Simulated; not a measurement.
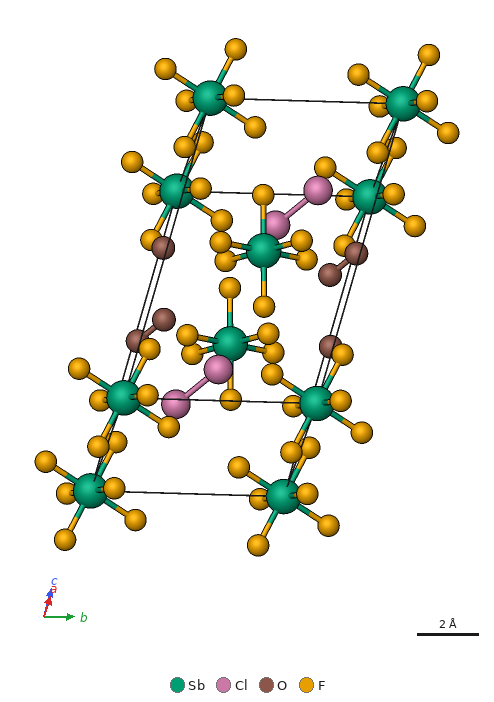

Figure 1. The input geometry (ball-and-stick view of the cell of the calculation, seen at an oblique angle; bonded neighbours outside the cell are drawn too). An atom can appear more than once, as a periodic image. Near neighbours in the periodic cell (some may lie outside the picture): Sb has 6 F at 1.85 to 1.88 Å; Cl has 1 Cl at 1.92 Å; O has 1 O at 1.19 Å; F has 1 Sb at 1.85 to 1.88 Å.

Field-gradient calculation of SbCl$_{2}$O$_{2}$F$_{6}$ (part 1 of 2)

System: SbCl$_{2}$O$_{2}$F$_{6}$ (P-1, 22 atoms in the cell).
Method: DFT, PBE, plane waves, PAW, no spin polarisation.

The structure derives from an entry of the Crystallography Open Database.

Input
```yaml
crystal:
  lattice:
    - [5.399, 0.0, 0.0]
    - [0.8899130652, 6.2843029634, 0.0]
    - [1.9049836096, 2.5976526517, 11.0583706823]
  atoms:
    - { symbol: Sb, position: [0.0, 0.0, 0.0] }
    - { symbol: Sb, position: [0.0, 0.5, 0.5] }
    - { symbol: Cl, position: [0.6236, 0.7027, 0.8221] }
    - { symbol: Cl, position: [0.3764, 0.2973, 0.1779] }
    - { symbol: Cl, position: [0.3994, 0.5431, 0.7727] }
    - { symbol: Cl, position: [0.6006, 0.4569, 0.2273] }
    - { symbol: O, position: [0.2982, 0.9002, 0.6448] }
    - { symbol: O, position: [0.7018, 0.0998, 0.3552] }
    - { symbol: O, position: [0.4373, 0.999, 0.675] }
    - { symbol: O, position: [0.5627, 0.001, 0.325] }
    - { symbol: F, position: [0.2983, 0.1075, 0.9182] }
    - { symbol: F, position: [0.7017, 0.8925, 0.0818] }
    - { symbol: F, position: [0.1685, 0.7209, 0.0398] }
    - { symbol: F, position: [0.8315, 0.2791, 0.9602] }
    - { symbol: F, position: [0.0641, 0.0569, 0.1441] }
    - { symbol: F, position: [0.9359, 0.9431, 0.8559] }
    - { symbol: F, position: [0.7314, 0.3287, 0.5465] }
    - { symbol: F, position: [0.2686, 0.6713, 0.4535] }
    - { symbol: F, position: [0.0836, 0.4126, 0.6585] }
    - { symbol: F, position: [0.9164, 0.5874, 0.3415] }
    - { symbol: F, position: [0.2077, 0.2598, 0.4598] }
    - { symbol: F, position: [0.7923, 0.7402, 0.5402] }
kpoints:
  mp_grid: { grid: [6, 6, 3] }
scf:
  occupations: { method: fermi_dirac, width: 0.2 }
  mixing: { preconditioner: kerker }
hamiltonian:
  xc: pbe
  pseudopotentials: { kind: paw }
output:
  forces: true
  stress: true
  populations: true
  efg:
    quadrupole_moments_barn: { Sb: -0.543, Cl: -0.08112, O: -0.02558 }
    contact_densities: true
```

Run on 2 threads of Intel Xeon @ 2.50GHz (Skylake/Cascade Lake), 189 GiB of memory available, shared host.

Launch command:
```bash
dft run input.yaml --threads 2 --pin off --max-ram 5120MiB --backend cpu --events-out ev --progress --plain --runs-dir out
```

Output
```
band count auto-derived: 109, from the close of a first SCF at 105 (N_el = 166.0; filled up to band 83; 105 by the electrons, moments and atoms)
Sb: output.efg is read without spin–orbit coupling, which moves field gradients at and beside such atoms by some per cent and up to a factor of two; PAW files take it under magnetization.noncollinear and magnetization.spin_orbit
Engine: dft, x86_64-unknown-linux-gnu
Pseudopotentials: kind: paw
Pseudopotential: Sb, paw, valence charge 15, recommended cutoff 420 eV (normal), Sb.paw
Pseudopotential: Cl, paw, valence charge 7, recommended cutoff 420 eV (normal), Cl.paw
Pseudopotential: O, paw, valence charge 6, recommended cutoff 420 eV (normal), O.paw
Pseudopotential: F, paw, valence charge 7, recommended cutoff 420 eV (normal), F.paw
Functional definition: PBE
  parameter kappa = 0.804
  parameter beta = 0.06672455060314922
  exchange = pbe_x(kappa = kappa, mu = beta*pi^2/3)
  correlation = pbe_c(beta = beta)
Crystal: 22 atoms, lattice volume = 375.199 Å³
Basis set: ecut = 420 eV, 7321 PW (Γ), exchange–correlation on 80×90×160 points (8 copies of the dense FFT grid, shifted against one another)
Bands: 105, of which v1, the nominal top of the filled ones, is band 83 counted from 1 (82 counted from 0)
Symmetry: 2 space group operations
Space group: P-1 (ITA 2), of the structure as read, at distance tolerance 7.2e-5 Å
k-points: 56 of 108
Non-local potential: Sb, projectors of the file, l = 0: 2, l = 1: 2, l = 2: 2, l = 3: 2
Non-local potential: Cl, projectors of the file, l = 0: 2, l = 1: 2, l = 2: 2
Non-local potential: O, projectors of the file, l = 0: 2, l = 1: 2, l = 2: 1
Non-local potential: F, projectors of the file, l = 0: 2, l = 1: 2, l = 2: 1
PAW form: soft (Blöchl's): semilocal exchange-correlation on the pseudo side does not see the compensation charge
PAW one-centre angular grid: Sb, 590 points (default); XC on 64 Gauss nodes
PAW one-centre angular grid: Cl, 110 points (default); XC on 64 Gauss nodes
PAW one-centre angular grid: O, 110 points (default); XC on 64 Gauss nodes
PAW one-centre angular grid: F, 110 points (default); XC on 64 Gauss nodes
Initial density: superposition of atomic densities (neutral atoms: chi_scale 0, normalization atom), corrected by the library's trained network
Initial wavefunctions: pseudopotential atomic-orbital guess
Functional: x = pbe(κ = 0.804, μ = 0.2195149727645171), c = pbe(β = 0.06672455060314922)
SCF iter   1: F=—  HF=-29242.861512 eV  |F-HF|=—  |Δ(HF+E_count)|=         —  Δρ=1.57e-2  dr2=1.34e0  ethr=1.77e-3  ⟨swp⟩=6.1  Hψ=26918  notcnv=0  defer=355
SCF iter   2: F=—  HF=-29242.789073 eV  |F-HF|=—  |Δ(HF+E_count)|=   7.24e-2  Δρ=9.92e-3  dr2=3.23e-1  ethr=8.05e-4  ⟨swp⟩=2.0  Hψ=6940  notcnv=0  defer=446
SCF iter   3: F=—  HF=-29242.744486 eV  |F-HF|=—  |Δ(HF+E_count)|=   4.46e-2  Δρ=3.47e-3  dr2=3.95e-2  ethr=1.95e-4  ⟨swp⟩=2.0  Hψ=8109  notcnv=0  defer=446
SCF iter   4: F=—  HF=-29242.738258 eV  |F-HF|=—  |Δ(HF+E_count)|=   6.23e-3  Δρ=1.61e-3  dr2=3.28e-2  ethr=2.38e-5  ⟨swp⟩=2.0  Hψ=10934  notcnv=0  defer=394
SCF iter   5: F=—  HF=-29242.735332 eV  |F-HF|=—  |Δ(HF+E_count)|=   2.93e-3  Δρ=5.89e-4  dr2=5.46e-3  ethr=1.98e-5  ⟨swp⟩=1.0  Hψ=5380  notcnv=0  defer=394
SCF iter   6: F=—  HF=-29242.735009 eV  |F-HF|=—  |Δ(HF+E_count)|=   3.23e-4  Δρ=1.04e-3  dr2=4.23e-3  ethr=3.29e-6  ⟨swp⟩=2.0  Hψ=9524  notcnv=0  defer=394
SCF iter   7: F=—  HF=-29242.734301 eV  |F-HF|=—  |Δ(HF+E_count)|=   7.08e-4  Δρ=3.19e-4  dr2=1.15e-3  ethr=2.55e-6  ⟨swp⟩=2.0  Hψ=9524  notcnv=0  defer=394
SCF iter   8: F=—  HF=-29242.734251 eV  |F-HF|=—  |Δ(HF+E_count)|=   4.99e-5  Δρ=2.73e-4  dr2=1.06e-3  ethr=6.92e-7  ⟨swp⟩=2.0  Hψ=5727  notcnv=0  defer=394
SCF iter   9: F=—  HF=-29242.734136 eV  |F-HF|=—  |Δ(HF+E_count)|=   1.16e-4  Δρ=1.25e-4  dr2=3.74e-4  ethr=6.39e-7  ⟨swp⟩=1.0  Hψ=5380  notcnv=0  defer=394
SCF iter  10: F=—  HF=-29242.734080 eV  |F-HF|=—  |Δ(HF+E_count)|=   5.63e-5  Δρ=1.35e-4  dr2=2.54e-4  ethr=2.25e-7  ⟨swp⟩=1.9  Hψ=5537  notcnv=0  defer=394
SCF iter  11: F=—  HF=-29242.734039 eV  |F-HF|=—  |Δ(HF+E_count)|=   4.07e-5  Δρ=8.32e-5  dr2=8.06e-5  ethr=1.53e-7  ⟨swp⟩=1.9  Hψ=5761  notcnv=0  defer=394
SCF iter  12: F=—  HF=-29242.734004 eV  |F-HF|=—  |Δ(HF+E_count)|=   3.47e-5  Δρ=3.89e-5  dr2=1.69e-5  ethr=4.85e-8  ⟨swp⟩=2.0  Hψ=7623  notcnv=0  defer=409
SCF iter  13: F=—  HF=-29242.734003 eV  |F-HF|=—  |Δ(HF+E_count)|=   1.55e-6  Δρ=2.72e-5  dr2=5.85e-6  ethr=1.02e-8  ⟨swp⟩=2.0  Hψ=7944  notcnv=0  defer=409
SCF iter  14: F=—  HF=-29242.734003 eV  |F-HF|=—  |Δ(HF+E_count)|=   1.45e-7  Δρ=2.06e-5  dr2=2.18e-6  ethr=3.52e-9  ⟨swp⟩=2.2  Hψ=8100  notcnv=0  defer=409
SCF iter  15: F=—  HF=-29242.734002 eV  |F-HF|=—  |Δ(HF+E_count)|=   1.04e-7  Δρ=5.50e-6  dr2=2.54e-7  ethr=1.31e-9  ⟨swp⟩=2.0  Hψ=7383  notcnv=0  defer=409
SCF iter  16: F=—  HF=-29242.734002 eV  |F-HF|=—  |Δ(HF+E_count)|=   3.39e-8  Δρ=7.49e-6  dr2=2.52e-7  ethr=6.02e-11  ⟨swp⟩=13.0  Hψ=28137  notcnv=0
SCF iter  17: F=-29242.734002 eV  HF=-29242.734002 eV  |F-HF|=1.47e-8  |Δ(HF+E_count)|=   3.56e-8  Δρ=2.65e-6  dr2=3.95e-8  ethr=6.02e-11  ⟨swp⟩=2.3  Hψ=18436  notcnv=0
SCF 1, on 105 bands, converged in 17 iterations: F = -29242.734002 eV; the run's SCF on all bands comes behind
  greatest PAW one-centre occupation: 0.998 electrons in one spin orbital (limit 2), on the Sb atom at site 0 (counted from 0), in its partial waves of l = 2
The result of the SCF on 105 bands, without a stress, told ahead of the SCF on all bands, whose result is the run's:
SCF converged after 17 iterations
Free energy (F): -29242.734002 eV
Harris-Foulkes:  -29242.734002 eV  (|F-HF|=1.47e-8)
Internal energy: -29241.993206 eV  (E = F + TS)
E sigma→0 (E₀):  -29242.363604 eV
Entropy (-TS):   -0.740797 eV (-33.673 meV/atom)
Fermi energy:    1.174917 eV
--- Per-component energies (eV) ---
  E_band       = -1591.981776
  E_kinetic    = 4221.476301
  E_local      = -17497.476267  (includes V_loc(G=0)·N_el)
  E_nonlocal   = 1939.406361
  E_hartree    = 6976.630158
  E_xc         = -1940.175335
  E_vxc        = -2261.215911  (∫ρ·V_xc dr)
  E_paw        = -14845.664288  (= ΣΔE_a)
  E_vpaw       = -1947.461125  (= ΣTr[D̂ρ^β])
  E_aug_tail   = 0.034318  (compensation charges beyond the density's cutoff)
  E_ewald      = -8096.224454
  E_smearing   = -0.740797  (= −TS)
  E_closure    = 0.000000  (closes the sum)
  Σ components = -29242.734002   (vs F -29242.734002, Δ=0.00e0)
--- Forces (eV/Å), atoms counted from 1 ---
  atom   1  Sb     0.00000000     0.00000000     0.00000000
  atom   2  Sb     0.00000000     0.00000000     0.00000000
  atom   3  Cl     0.61684003     0.40886788     0.23125838
  atom   4  Cl    -0.61684003    -0.40886788    -0.23125838
  atom   5  Cl    -0.56190370    -0.46163090    -0.18960235
  atom   6  Cl     0.56190370     0.46163090     0.18960235
  atom   7  O      0.06961873     0.12253214    -0.01444762
  atom   8  O     -0.06961873    -0.12253214     0.01444762
  atom   9  O     -0.10373385    -0.03937400    -0.04597017
  atom  10  O      0.10373385     0.03937400     0.04597017
  atom  11  F      1.44653794     0.44543260    -0.80844071
  atom  12  F     -1.44653794    -0.44543260     0.80844071
  atom  13  F      0.58374157    -1.35918040     0.31152927
  atom  14  F     -0.58374157     1.35918040    -0.31152927
  atom  15  F      0.61882999     0.67364882     1.27288817
  atom  16  F     -0.61882999    -0.67364882    -1.27288817
  atom  17  F     -1.12053418    -0.67476007     0.40291371
  atom  18  F      1.12053418     0.67476007    -0.40291371
  atom  19  F      0.46748463    -0.07295806     1.23636957
  atom  20  F     -0.46748463     0.07295806    -1.23636957
  atom  21  F      0.60646193    -1.16595974    -0.35444441
  atom  22  F     -0.60646193     1.16595974     0.35444441
  max |Σ_I F_I| component: 0.00e0 eV/Å
--- PAW observables at the nuclei: V_zz in 10²¹ V/m², potentials from the cell's mean, atoms counted from 1 ---
  atom   1  Sb V_zz =    +4.436045   η = 0.2201   by run symmetry: allowed   C_q = -58.2439 MHz
            electrostatic potential = -8400.394715 V   contact ρ = 1349904.929765 e/Å³
  atom   2  Sb V_zz =    +3.481450   η = 0.8141   by run symmetry: allowed   C_q = -45.7103 MHz
            electrostatic potential = -8400.376578 V   contact ρ = 1349906.841855 e/Å³
  atom   3  Cl V_zz =   +46.219840   η = 0.5620   by run symmetry: allowed   C_q = -90.6590 MHz
            electrostatic potential = -1769.014386 V   contact ρ = 24105.526899 e/Å³
  atom   4  Cl V_zz =   +46.219840   η = 0.5620   by run symmetry: allowed   C_q = -90.6590 MHz
            electrostatic potential = -1769.014386 V   contact ρ = 24105.526899 e/Å³
  atom   5  Cl V_zz =   +45.248186   η = 0.5709   by run symmetry: allowed   C_q = -88.7531 MHz
            electrostatic potential = -1769.011821 V   contact ρ = 24105.240760 e/Å³
  atom   6  Cl V_zz =   +45.248186   η = 0.5709   by run symmetry: allowed   C_q = -88.7531 MHz
            electrostatic potential = -1769.011821 V   contact ρ = 24105.240760 e/Å³
  atom   7  O  V_zz =   -10.470724   η = 0.9116   by run symmetry: allowed   C_q = +6.4764 MHz
            electrostatic potential = -612.278047 V   contact ρ = 2165.809302 e/Å³
  atom   8  O  V_zz =   -10.470724   η = 0.9116   by run symmetry: allowed   C_q = +6.4764 MHz
            electrostatic potential = -612.278047 V   contact ρ = 2165.809302 e/Å³
  atom   9  O  V_zz =   -10.423772   η = 0.9227   by run symmetry: allowed   C_q = +6.4473 MHz
            electrostatic potential = -612.287964 V   contact ρ = 2165.903833 e/Å³
  atom  10  O  V_zz =   -10.423772   η = 0.9227   by run symmetry: allowed   C_q = +6.4473 MHz
            electrostatic potential = -612.287964 V   contact ρ = 2165.903833 e/Å³
  atom  11  F  V_zz =   +14.532888   η = 0.0409   by run symmetry: allowed
            electrostatic potential = -734.023972 V   contact ρ = 3128.654799 e/Å³
  atom  12  F  V_zz =   +14.532888   η = 0.0409   by run symmetry: allowed
            electrostatic potential = -734.023972 V   contact ρ = 3128.654799 e/Å³
  atom  13  F  V_zz =   +14.790319   η = 0.0223   by run symmetry: allowed
            electrostatic potential = -734.083677 V   contact ρ = 3128.553277 e/Å³
  atom  14  F  V_zz =   +14.790319   η = 0.0223   by run symmetry: allowed
            electrostatic potential = -734.083677 V   contact ρ = 3128.553277 e/Å³
  atom  15  F  V_zz =   +13.711097   η = 0.1552   by run symmetry: allowed
            electrostatic potential = -733.791017 V   contact ρ = 3128.496775 e/Å³
  atom  16  F  V_zz =   +13.711097   η = 0.1552   by run symmetry: allowed
            electrostatic potential = -733.791017 V   contact ρ = 3128.496775 e/Å³
  atom  17  F  V_zz =   +15.082843   η = 0.0454   by run symmetry: allowed
            electrostatic potential = -734.161104 V   contact ρ = 3128.706179 e/Å³
  atom  18  F  V_zz =   +15.082843   η = 0.0454   by run symmetry: allowed
            electrostatic potential = -734.161104 V   contact ρ = 3128.706179 e/Å³
  atom  19  F  V_zz =   +14.268086   η = 0.0669   by run symmetry: allowed
            electrostatic potential = -733.925783 V   contact ρ = 3128.546981 e/Å³
  atom  20  F  V_zz =   +14.268086   η = 0.0669   by run symmetry: allowed
            electrostatic potential = -733.925783 V   contact ρ = 3128.546981 e/Å³
  atom  21  F  V_zz =   +14.476929   η = 0.0455   by run symmetry: allowed
            electrostatic potential = -734.043785 V   contact ρ = 3128.456109 e/Å³
  atom  22  F  V_zz =   +14.476929   η = 0.0455   by run symmetry: allowed
            electrostatic potential = -734.043785 V   contact ρ = 3128.456109 e/Å³
--- Band table (eV; the first three rows and the last of 56) ---
  k-point 0: bands = ["-27.6717", "-27.6461", "-27.5997", "-27.5864", "-27.0000", "-26.9936", "-26.9718", "-26.9701", "-26.9580", "-26.9448", "-26.5480", "-26.5412", "-21.8741", "-21.7246", "-21.0100", "-20.8378", "-20.8212", "-20.7850", "-20.7552", "-20.6309", "-19.8202", "-19.7299", "-19.6088", "-19.5498", "-17.1900", "-17.1832", "-13.1684", "-13.1581", "-11.9502", "-11.9459", "-7.2022", "-7.1282", "-7.0707", "-7.0688", "-6.4831", "-6.4107", "-6.2651", "-6.2413", "-5.2764", "-5.0370", "-4.1497", "-4.0450", "-3.9771", "-3.9013", "-3.8612", "-3.7445", "-3.1725", "-3.0224", "-2.7898", "-2.6055", "-2.3592", "-2.2491", "-2.2349", "-2.1172", "-2.0246", "-1.9194", "-1.7009", "-1.6661", "-1.6660", "-1.5832", "-1.5810", "-1.5009", "-1.4607", "-1.4538", "-1.4086", "-1.3091", "-1.2666", "-1.2477", "-1.1955", "-1.1880", "-1.1140", "-1.0060", "-0.9141", "-0.8234", "-0.7350", "-0.7269", "-0.6901", "-0.6727", "-0.6112", "-0.4730", "0.0848", "0.1104", "1.1717", "1.2516", "1.7309", "1.7717", "4.0524", "4.0946", "5.8296", "6.2769", "9.4482", "9.4872", "10.3264", "10.3850", "10.5542", "10.7565", "10.8675", "11.1756", "11.1940", "11.2476", "11.2838", "11.4976", "11.7066", "11.8012", "11.9979"]
  k-point 1: bands = ["-27.6716", "-27.6461", "-27.5997", "-27.5864", "-27.0000", "-26.9936", "-26.9719", "-26.9701", "-26.9580", "-26.9448", "-26.5480", "-26.5412", "-21.8740", "-21.7249", "-21.0096", "-20.8338", "-20.8253", "-20.7850", "-20.7555", "-20.6309", "-19.8202", "-19.7298", "-19.6088", "-19.5498", "-17.1894", "-17.1838", "-13.1682", "-13.1583", "-11.9492", "-11.9469", "-7.1845", "-7.1458", "-7.0733", "-7.0697", "-6.4653", "-6.4245", "-6.2698", "-6.2379", "-5.2347", "-5.0944", "-4.1085", "-4.0172", "-3.9612", "-3.9027", "-3.8657", "-3.8203", "-3.1568", "-3.0475", "-2.7836", "-2.6153", "-2.3461", "-2.2124", "-2.2077", "-2.1022", "-2.0296", "-1.9513", "-1.7384", "-1.7211", "-1.6651", "-1.5862", "-1.5405", "-1.4701", "-1.4438", "-1.4387", "-1.4101", "-1.2982", "-1.2701", "-1.2688", "-1.2158", "-1.1964", "-1.1215", "-1.0104", "-0.8966", "-0.8044", "-0.7676", "-0.7331", "-0.6881", "-0.6642", "-0.5722", "-0.5035", "0.0768", "0.1184", "1.1806", "1.2419", "1.7411", "1.7631", "4.0606", "4.0823", "5.9367", "6.1639", "9.4296", "9.5502", "10.2011", "10.4395", "10.5227", "10.7935", "10.8626", "11.1028", "11.2580", "11.2716", "11.4216", "11.5241", "11.6960", "11.7298", "12.0144"]
  k-point 2: bands = ["-27.6716", "-27.6461", "-27.5997", "-27.5864", "-27.0000", "-26.9936", "-26.9719", "-26.9701", "-26.9580", "-26.9448", "-26.5480", "-26.5411", "-21.8730", "-21.7242", "-21.0099", "-20.8370", "-20.8224", "-20.7856", "-20.7565", "-20.6305", "-19.8209", "-19.7292", "-19.6084", "-19.5511", "-17.1895", "-17.1831", "-13.1706", "-13.1608", "-11.9459", "-11.9426", "-7.1873", "-7.1661", "-7.0726", "-7.0124", "-6.4814", "-6.4208", "-6.2922", "-6.2324", "-5.2686", "-5.0717", "-4.1261", "-4.0464", "-3.9835", "-3.8915", "-3.8564", "-3.7749", "-3.1633", "-3.0375", "-2.7552", "-2.6110", "-2.3423", "-2.2230", "-2.2094", "-2.1038", "-2.0400", "-1.9354", "-1.7223", "-1.6943", "-1.6201", "-1.6106", "-1.5534", "-1.4853", "-1.4686", "-1.4530", "-1.3982", "-1.3126", "-1.2815", "-1.2638", "-1.2263", "-1.2129", "-1.1191", "-1.0068", "-0.9113", "-0.8545", "-0.7879", "-0.6894", "-0.6755", "-0.6419", "-0.5581", "-0.5061", "0.0803", "0.0984", "1.1763", "1.2477", "1.7471", "1.7649", "4.0460", "4.0796", "5.9132", "6.2883", "9.3700", "9.5405", "10.0725", "10.4081", "10.6081", "10.8291", "10.9126", "10.9681", "11.2454", "11.2555", "11.3398", "11.4878", "11.6734", "11.8398", "12.0979"]
```

The run behind this (22 atoms in its input) took 6 min of wall time on 2 threads of Intel Xeon at 2.5 GHz (Skylake/Cascade Lake). The machine was shared with other jobs. The program was a development build.
